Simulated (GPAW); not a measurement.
# MgO (P6_3mc): changed settings of a GW run in GPAW

Aim: change inputs of a GW run on MgO (P6_3mc) and see what moves.

Calculated with GPAW 26.7.0; LDA and many-body steps on it, plane waves.

### Step 1. The starting structure

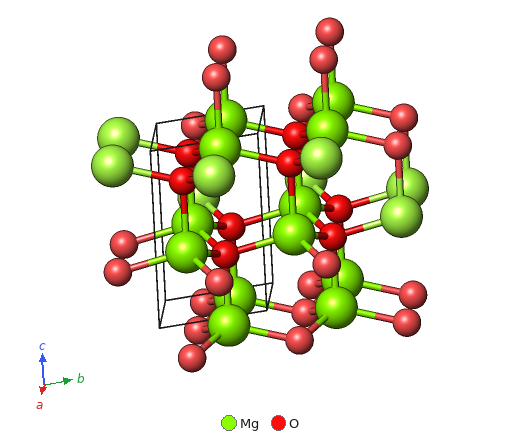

The starting structure, seen slightly off an axis (magnesium green, oxygen red). 2×2×1 cells are drawn. Some periodic images of atoms are drawn too.

Coordinates:

```xyz
4
Lattice="3.3078 0.0000 0.0000 -1.6539 2.8646 0.0000 0.0000 0.0000 4.9829" Properties=species:S:1:pos:R:3 pbc="T T T"
Mg    0.0000    1.9098    0.0108
Mg    1.6539    0.9549    2.5022
O     0.0000    1.9098    2.0053
O     1.6539    0.9549    4.4968
```

The cell and positions are those that the Materials Project relaxed with its own functionals (PBE, PBE+U or r2SCAN), kept fixed. This is not the form that MgO usually takes at ambient conditions.

### Step 2. Base

This step: GPAW 26.7.0; G0W0 on LDA, plane waves, PAW.

Now the one-shot GW correction: screening in the RPA, then the self-energy of the levels asked for.

run.py

```python
import json
import numpy as np
from gpaw.mpi import world
from gpaw.response.g0w0 import G0W0

gw = G0W0('full.gpw',
    filename='gw',
    kpts=[0],
    bands=(14, 18),
    ecut=39,
    nbands=26,
    integrate_gamma='WS',
    ppa=True)
gw.calculate()
res = {mode: {k: v for k, v in r.items() if k != 'sigma_eskwn'}
       for mode, r in gw.all_results.items()}

if world.rank == 0:
    with open('result.json', 'w') as f:
        json.dump(res, f, default=lambda x: x.tolist())
```

Command:

```bash
$ mpirun -n 4 gpaw python run.py
```

Numbers of over 12 decimals in the logs are rounded to 6 here.

The log of the run:

```text
Using integrator: PointIntegrator
FrequencyGridDescriptor(from 0.000+0.000j to 0.000+27.211j eV, 2 points)
Nonperiodic BCs:  [False False False]
Using integrator: PointIntegrator
FrequencyGridDescriptor(from 0.000+0.000j to 0.000+27.211j eV, 2 points)
Nonperiodic BCs:  [False False False]
  ___  _ _ _
 |   || | | |
 | | || | | |
 |__ ||_____|
 |___|

BZ k-points: Symmetries present (total): 6

  [... matrices ...]
36 k-points: 3 x 3 x 4 Monkhorst-Pack grid + [0.000000,0.000000,1/8]
10 k-points in the irreducible part of the Brillouin zone
       k-points in crystal coordinates                weights
   0:     0.00000000    0.00000000    0.00000000          1/36
   1:     0.00000000    0.00000000    0.25000000          2/36
   2:     0.00000000    0.00000000    0.50000000          1/36
   3:     0.33333333    0.00000000   -0.25000000          6/36
   4:     0.33333333    0.00000000    0.00000000          6/36
   5:     0.33333333    0.00000000    0.25000000          6/36
   6:     0.33333333    0.00000000    0.50000000          6/36
   7:     0.33333333    0.33333333    0.00000000          2/36
   8:     0.33333333    0.33333333    0.25000000          4/36
   9:     0.33333333    0.33333333    0.50000000          2/36

Distributing spins, k-points and bands (1 x 1 x 4) over 4 processes
Number of blocks: 1

Quasi particle states:
k-points (IBZ indices): [0]
Band range: (14, 18)
  [... matrices ...]
Computational parameters:
Plane wave cut-off: 39 eV
Number of bands: 26
Coulomb cutoff: None
Broadening: 0.1 eV

fxc modes: GW
Kernel: RPA
Using Godby-Needs plasmon-pole approximation:
  Fitting energy: i*E0, E0 = 1.000 Hartree
Summing all q:

Calculating screened Coulomb potential
No Coulomb truncation
FrequencyGridDescriptor(from 0.000+0.000j to 0.000+27.211j eV, 2 points)
Removing empty qpoint cache files...

Calculating chi0 body with:
    Ground state adapter containing:
    Number of spins: 1
    Number of kpoints: 36
    Number of irreducible kpoints: 10
    Number of completely occupied states: 16
    Number of partially occupied states: 16
    Occupied states memory: 2.9296875 M / cpu

    Linear response parametrization:
    q_c: [0.0, 0.0, 0.0]
    Number of frequency points: 2
    Planewave cutoff: 39.0
    Number of bands: 26
    Number of planewaves: 23
    Broadening (eta): 1e-06
    comm.size: 4
    kncomm.size: 4
    blockcomm.size: 1

    Memory estimate of potentially large arrays:
        chi0_wGG: 0.016144 M / cpu
Integrating chi0 body.

Symmetries of q_c:
    Direct symmetries (Uq -> q): 6
    Indirect symmetries (TUq -> q): 6
In total 12 allowed symmetries.

  [... matrices ...]
10 groups of equivalent kpoints. 72.222222% reduction.

Integral kind: response function
Integrating chi0 head and wings.

Symmetries of q_c:
    Direct symmetries (Uq -> q): 6
    Indirect symmetries (TUq -> q): 6
In total 12 allowed symmetries.

  [... matrices ...]
10 groups of equivalent kpoints. 72.222222% reduction.

Integral kind: response function wings

Calculating chi0 body with:
    Ground state adapter containing:
    Number of spins: 1
    Number of kpoints: 36
    Number of irreducible kpoints: 10
    Number of completely occupied states: 16
    Number of partially occupied states: 16
    Occupied states memory: 2.9296875 M / cpu

[... the further q-points ...]

Results:
f:      Occupation numbers
eps:     KS-eigenvalues [eV]
vxc:     KS vxc [eV]
exx:     Exact exchange [eV]
sigma:   Self-energies [eV]
dsigma:  Self-energy derivatives
Z:       Renormalization factors
qp:      QP-energies [eV]

k-point 0 (0): (0.000, 0.000, 0.000)                GW
band       f     eps     vxc     exx   sigma  dsigma       Z      qp
                                                                   GW
  14   1.000   1.672 -20.167 -25.715   4.559  -0.276   0.784   0.898
  15   1.000   2.127 -20.566 -25.853   4.409  -0.270   0.787   1.436
  16   0.000   5.493 -12.106  -7.659  -2.457  -0.171   0.854   7.192
  17   0.000  10.456 -11.774  -6.174  -2.751  -0.174   0.851  12.881
```

It took 7.1 s on 4 MPI ranks of Arm Neoverse V1, shared host; peak memory 1 GiB.

Numbers from this step:

| Property | Result |
| --- | --- |
| G0W0 gap on the points computed | 5.756 eV |
| least direct G0W0 gap on the computed points | 5.756 eV |
| Z at the valence top | 0.7874 |
| Z at the conduction bottom | 0.8537 |
| starting gap on the mesh | 3.366 eV |
| k of the valence top | 0, 0, 0 |
| k of the conduction bottom | 0, 0, 0 |

The gap on the mesh goes from 3.37 eV to 5.76 eV, a correction of +2.39 eV.

### Step 3. More bands than the file holds

run.py, as its differences from that of step 2:

```diff
@@ -9,4 +9,4 @@
     bands=(14, 18),
-    ecut=39,
-    nbands=26,
+    ecut=52,
+    nbands=504,
     integrate_gamma='WS',
```

Command:

```bash
$ mpirun -n 4 gpaw python run.py
```

The log of the run:

```text
Using integrator: PointIntegrator
FrequencyGridDescriptor(from 0.000+0.000j to 0.000+27.211j eV, 2 points)
Nonperiodic BCs:  [False False False]
Using integrator: PointIntegrator
FrequencyGridDescriptor(from 0.000+0.000j to 0.000+27.211j eV, 2 points)
Nonperiodic BCs:  [False False False]
  ___  _ _ _
 |   || | | |
 | | || | | |
 |__ ||_____|
 |___|

BZ k-points: Symmetries present (total): 6

  [... matrices ...]
36 k-points: 3 x 3 x 4 Monkhorst-Pack grid + [0.000000,0.000000,1/8]
10 k-points in the irreducible part of the Brillouin zone
       k-points in crystal coordinates                weights
   0:     0.00000000    0.00000000    0.00000000          1/36
   1:     0.00000000    0.00000000    0.25000000          2/36
   2:     0.00000000    0.00000000    0.50000000          1/36
[...]
8:     0.33333333    0.33333333    0.25000000          4/36
   9:     0.33333333    0.33333333    0.50000000          2/36

Distributing spins, k-points and bands (1 x 1 x 4) over 4 processes
Number of blocks: 1

Quasi particle states:
k-points (IBZ indices): [0]
Band range: (14, 18)
  [... matrices ...]
Computational parameters:
Plane wave cut-off: 52 eV
Number of bands: 504
Coulomb cutoff: None
Broadening: 0.1 eV

fxc modes: GW
Kernel: RPA
Using Godby-Needs plasmon-pole approximation:
  Fitting energy: i*E0, E0 = 1.000 Hartree
Summing all q:

Calculating screened Coulomb potential
No Coulomb truncation
FrequencyGridDescriptor(from 0.000+0.000j to 0.000+27.211j eV, 2 points)
Removing empty qpoint cache files...

Calculating chi0 body with:
    Ground state adapter containing:
    Number of spins: 1
    Number of kpoints: 36
    Number of irreducible kpoints: 10
    Number of completely occupied states: 16
    Number of partially occupied states: 16
    Occupied states memory: 2.9296875 M / cpu

    Linear response parametrization:
    q_c: [0.0, 0.0, 0.0]
    Number of frequency points: 2
    Planewave cutoff: 52.0
    Number of bands: 504
    Number of planewaves: 35
    Broadening (eta): 1e-06
    comm.size: 4
    kncomm.size: 4
    blockcomm.size: 1

    Memory estimate of potentially large arrays:
        chi0_wGG: 0.037384 M / cpu
Integrating chi0 body.

Symmetries of q_c:
    Direct symmetries (Uq -> q): 6
    Indirect symmetries (TUq -> q): 6
In total 12 allowed symmetries.

  [... matrices ...]
10 groups of equivalent kpoints. 72.222222% reduction.

Integral kind: response function

--- the script ended with ---
AssertionError: Increase GS-nbands or decrease chi0-nbands!
```

The job ended after 12 s (4 MPI ranks; peak memory 0.96 GiB).

The run stopped with an error after 12 s.

The program's words: AssertionError: Increase GS-nbands or decrease chi0-nbands!

The fault put into this input: more bands than the file holds.

### Step 4. The runs together

Times are wall times on 4 MPI ranks of Arm Neoverse V1, shared host, good to a factor of about two.

```csv
run,mesh,bands,screening cutoff (eV),DFT gap (eV),gap on the mesh (eV),direct (eV),time
base,3×3×4,26,39,3.366,5.756,5.756,7.1 s
```

### Step 5. What came out

```yaml
base: 5.756 eV
known_limits: not at the basis limit; coarse k mesh
```

Bands and cutoff are finite, so the gap is not at the basis limit. The miss can reach some tenths of an eV and take either sign; the mesh is an error of its own. These stock PAW sets were not made for GW. In the G0W0 run levels were corrected at 1 k point alone, so a gap called «on the mesh» is the least over those, and an edge elsewhere would be missed. The 3×3×4 mesh is coarse for this cell, which bears on the long-range parts of exchange and screening. Mesh or cutoff lie under what a gap needs, so these runs test behaviour and cost; their gaps are not to be quoted.

[Paths, hosts, dates, memory and timing lines, banners, echoed tables and standing remarks are left out of the program output.]

[Logs are printed without paths, hosts, clocks, repeated set-up lines and the standing remarks that a program may print on its own settings, such as how far it seeks lower states.]

[Runs of the session that timed out or met a known fault of the program may be left out.]

[Hosts, paths, dates, database ids (printed as entryN), source tags and the programs' standing remarks are cut or masked in the printed files.]
